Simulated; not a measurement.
# Infrared lines of TlBr

TlBr in the cubic space group Fm3̄m; a = 6.417 Å. The modes were computed with LDA by linear response. Each line is drawn with a width of 4 cm⁻¹, chosen for the plot; the lines are those of transverse modes, and the longitudinal ones of polar modes lie higher.

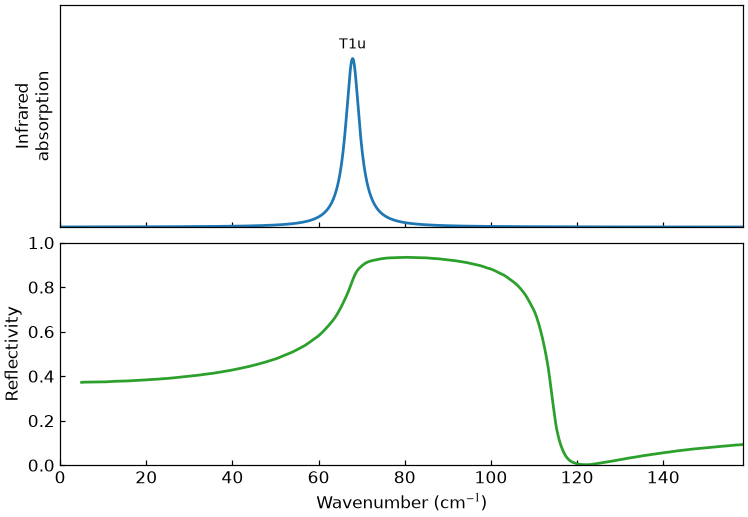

With two atoms in the primitive cell there are 3 optical modes. The two transverse ones lie at 67.9 cm⁻¹; the longitudinal one is lifted by its electric field. The vibrations raise the dielectric constant from 6.00 (electrons alone) to 17.01. By the Lyddane–Sachs–Teller relation the longitudinal partner of the single infrared mode then lies at 114 cm⁻¹. More than 80 % of the light is reflected from about 65 to 105 cm⁻¹: the reststrahlen band. The reflectivity treats each mode as an oscillator whose damping is assumed to be 2 % of its frequency.

TlBr normally takes another structure (Pm3̄m).

Measured cost: 16 s on 4 threads of Arm Neoverse V2, shared host (DFPT phonons, LDA, TlBr, 2 atoms, k-mesh 6×6×6, cutoff 843.5 eV).
